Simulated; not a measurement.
## Single-point calculation, with input and output: TlCl

- system: TlCl (Pm-3m, 2 atoms in the cell)
- method: DFT, LDA, plane waves, PAW, no spin polarisation

The structure derives from an entry of the Crystallography Open Database. Figures and captions count atoms from 1; the log counts them from 0 in places.

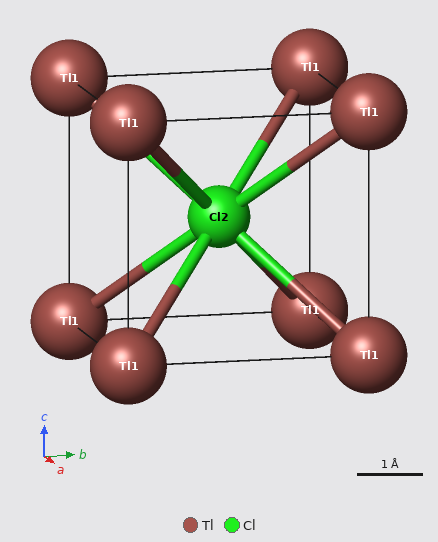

Figure 1. The input geometry (ball-and-stick view of the cell of the calculation, seen slightly off an axis; atoms are numbered from 1 in the order of the input). Near neighbours in the crystal (not all of them lie inside the picture): Tl has 8 Cl at 3.32 Å; Cl has 8 Tl at 3.32 Å.

**Key numbers**

```tsv
quantity	value
outcome	converged
space group (tolerance 0.01 Å)	Pm-3m (221)
electrons treated	20
free energy	−12192.3884 eV
Fermi energy	6.107 eV
gap on the k-point mesh	2.65 eV
pressure	−3.16 GPa
largest force (length of the vector)	under 0.001 eV/Å
hardware	1 thread of Intel Xeon (Sapphire Rapids), 64 GiB of memory available, shared host
wall time	2.2 s
peak memory	0.42 GiB
```

**Notes**

Settings chosen away from the usual ones: scf.occupations.method set to cold (from fermi_dirac); scf.occupations.width set to 0.3; basis.ecutrho_ratio set to 12; kpoints.mp_grid.shift set to [0.5, 0.5, 0.5] (from [0, 0, 0]). These settings are looser than, or depart from, a standard set-up, so the numbers are not reference values for this system. Spin–orbit coupling is left out, which matters for Tl.

**Input**
```yaml
crystal:
  lattice:
    - [3.83445971, 0.0, 0.0]
    - [0.0, 3.83445971, 0.0]
    - [0.0, 0.0, 3.83445971]
  atoms:
    - { symbol: Tl, position: [0.0, 0.0, 0.0] }
    - { symbol: Cl, position: [0.5, 0.5, 0.5] }
  symmetry: { tolerance: 0.0003 }
kpoints:
  mp_grid: { grid: [5, 5, 5], shift: [0.5, 0.5, 0.5] }
magnetization:
  spin_polarized: false
scf:
  occupations: { method: cold, width: 0.3 }
hamiltonian:
  pseudopotentials: { kind: paw }
  xc: lda
basis:
  ecutwfc: 420
  ecutrho_ratio: 12
output:
  forces: true
  stress: true
  eigenvalues: true
```

Launch command:
```bash
dft run input.yaml --threads 1 --pin off --max-ram 2560MiB --backend cpu --events-out ev --progress --plain --runs-dir out
```

**Output**
```
Engine: dft, x86_64-unknown-linux-gnu
Pseudopotentials: kind: paw
Pseudopotential: Tl, paw, valence charge 13, recommended cutoff 420 eV (normal), Tl.paw
Pseudopotential: Cl, paw, valence charge 7, recommended cutoff 420 eV (normal), Cl.paw
Functional definition: SPW92
  exchange = slater_x
  correlation = pw_c
Crystal: 2 atoms, lattice volume = 56.378 Å³
Basis set: ecut = 420 eV, 1141 PW (Γ)
Bands: 14, of which v1, the nominal top of the filled ones, is band 10 counted from 1 (9 counted from 0)
Symmetry: 48 space group operations
Space group: Pm-3m (ITA 221), of the structure as read, at distance tolerance 1.2e-3 Å
k-points: 10 of 125
Non-local potential: Tl, projectors of the file, l = 0: 2, l = 1: 2, l = 2: 2, l = 3: 1
Non-local potential: Cl, projectors of the file, l = 0: 2, l = 1: 2, l = 2: 2
PAW form: soft (Blöchl's): semilocal exchange-correlation on the pseudo side does not see the compensation charge
PAW frozen core: Tl, regenerated for the run's functional, and the local potential with it (the file was generated under x = pbe(κ = 0.804, μ = 0.2195149727645171), c = pbe(β = 0.06672455060314922))
PAW frozen core: Cl, regenerated for the run's functional, and the local potential with it (the file was generated under x = pbe(κ = 0.804, μ = 0.2195149727645171), c = pbe(β = 0.06672455060314922))
PAW one-centre angular grid: Tl, 590 points (default); XC on 64 Gauss nodes
PAW one-centre angular grid: Cl, 110 points (default); XC on 64 Gauss nodes
Initial density: superposition of atomic densities (neutral atoms: chi_scale 0, normalization atom), corrected by the library's trained network
Initial wavefunctions: pseudopotential atomic-orbital guess
Functional: x = slater, c = lda
SCF iter   1: F=—  HF=-12192.404096 eV  |F-HF|=—  |Δ(HF+E_count)|=         —  Δρ=7.01e-3  dr2=4.15e-2  ethr=1.77e-3  ⟨swp⟩=5.2  Hψ=720  notcnv=0
preconditioner: auto → none  [insulator: Δε(μ)=2.507 eV  Ē_g=13.162 eV  σ=0.300 eV  W_gap=1.00  n_scr=6 (ndim 8)  ℏωp=22.1 eV  f_vac=0.000  D(μ)=0.00/eV (n_scr^D=0)  ε∞_Penn≈3.8]
SCF iter   2: F=—  HF=-12192.389930 eV  |F-HF|=—  |Δ(HF+E_count)|=   1.42e-2  S|Δr|=   1.61e-8  Δρ=3.04e-3  dr2=4.27e-3  ethr=2.07e-4  ⟨swp⟩=2.2  Hψ=279  notcnv=0
SCF iter   3: F=—  HF=-12192.388613 eV  |F-HF|=—  |Δ(HF+E_count)|=   1.32e-3  S|Δr|=   1.12e-9  Δρ=1.16e-3  dr2=4.98e-4  ethr=2.13e-5  ⟨swp⟩=2.0  Hψ=240  notcnv=0
SCF iter   4: F=—  HF=-12192.388462 eV  |F-HF|=—  |Δ(HF+E_count)|=   1.51e-4  S|Δr|=  3.22e-10  Δρ=3.62e-4  dr2=4.29e-5  ethr=2.49e-6  ⟨swp⟩=1.0  Hψ=140  notcnv=0
SCF iter   5: F=—  HF=-12192.388435 eV  |F-HF|=—  |Δ(HF+E_count)|=   2.68e-5  S|Δr|=  3.96e-11  Δρ=4.32e-5  dr2=5.06e-7  ethr=2.14e-7  ⟨swp⟩=2.1  Hψ=240  notcnv=0
SCF iter   6: F=-12192.388435 eV  HF=-12192.388435 eV  |F-HF|=2.56e-10  |Δ(HF+E_count)|=   8.52e-8  S|Δr|=  4.18e-12  Δρ=4.20e-6  dr2=5.89e-9  ethr=5.00e-10  ⟨swp⟩=5.0  Hψ=597  notcnv=0
SCF 1 converged in 6 iterations: F = -12192.388435 eV  dr2 = 5.89e-9
  greatest PAW one-centre occupation: 0.966 electrons in one spin orbital (limit 2), on the Tl atom at site 0 (counted from 0), in its partial waves of l = 2
SCF converged after 6 iterations
Stability not checked: this state was not tested for a lower state beside it, because cold or Methfessel-Paxton smearing, or corrected tetrahedra, fill the levels in a way that the test cannot read (fill_not_monotonic; see scf.lower_state_search)
Free energy (F): -12192.388435 eV
F+E_penalty+E_count: -12192.388435 eV  (lagrangian_ev)
Harris-Foulkes:  -12192.388435 eV  (|F-HF|=2.56e-10)
Internal energy: -12192.388435 eV  (E = F + TS)
E sigma→0 (E₀):  -12192.388435 eV
Fermi energy:    6.107390 eV
Step filling:    the computed levels leave a gap of 2.6514 eV = 8.8 smearing widths at the electron count; against every level under it full and every level over it empty, smearing changes F+E_penalty+E_count by -1.38e-10 meV and its σ→0 estimate by -1.91e-8 meV
--- Per-component energies (eV) ---
  E_band       = -44.812224
  E_kinetic    = 490.955077
  E_local      = -1194.793839  (includes V_loc(G=0)·N_el)
  E_nonlocal   = 352.239956
  E_hartree    = 419.935406
  E_xc         = -334.288475
  E_vxc        = -263.559107  (∫ρ·V_xc dr)
  E_paw        = -10491.043754  (= ΣΔE_a)
  E_vpaw       = -269.526893  (= ΣTr[D̂ρ^β])
  E_aug_tail   = 0.000000  (compensation charges beyond the density's cutoff)
  E_ewald      = -1435.441737
  E_core_change = 0.048931  (= ΣΔE_core)
  E_smearing   = 0.000000  (= −TS)
  E_closure    = 0.000000  (closes the sum)
  E_count      = -0.000000  (occupations off the electron count; not in F)
  Σ components = -12192.388435   (vs F -12192.388435, Δ=0.00e0)
--- Forces (eV/Å), atoms counted from 1 ---
  atom   1  Tl     0.00000000     0.00000000     0.00000000
  atom   2  Cl     0.00000000     0.00000000     0.00000000
  max |Σ_I F_I| component: 1.25e-29 eV/Å
--- Stress (GPa, compression-positive) ---
       -3.163063       0.000000       0.000000
       -0.000000      -3.163063       0.000000
        0.000000       0.000000      -3.163063
  P = ⅓ Tr σ = -3.1631 GPa (-31.631 kbar)
--- Band table (eV; the first three rows and the last of 10) ---
  k-point 0: bands = ["-8.7530", "-4.9720", "-4.9720", "-4.7662", "-4.7659", "-4.7659", "-0.0167", "3.2441", "3.2441", "3.9313", "11.1225", "11.3575", "11.3575", "13.8435"]
  k-point 1: bands = ["-8.6207", "-4.9635", "-4.8705", "-4.8154", "-4.7975", "-4.7607", "-0.3013", "3.1244", "3.5166", "4.4216", "8.5813", "10.9253", "11.5331", "13.6224"]
  k-point 2: bands = ["-8.5342", "-4.9580", "-4.8456", "-4.8154", "-4.8116", "-4.7574", "-0.5103", "3.4005", "3.7011", "4.5517", "7.3351", "10.5589", "11.5706", "13.7273"]
  k-point 9: bands = ["-8.2433", "-4.9422", "-4.9422", "-4.9422", "-4.6737", "-4.6737", "2.5889", "2.8630", "2.8630", "2.8630", "7.2031", "7.2031", "7.2031", "17.4670"]
```
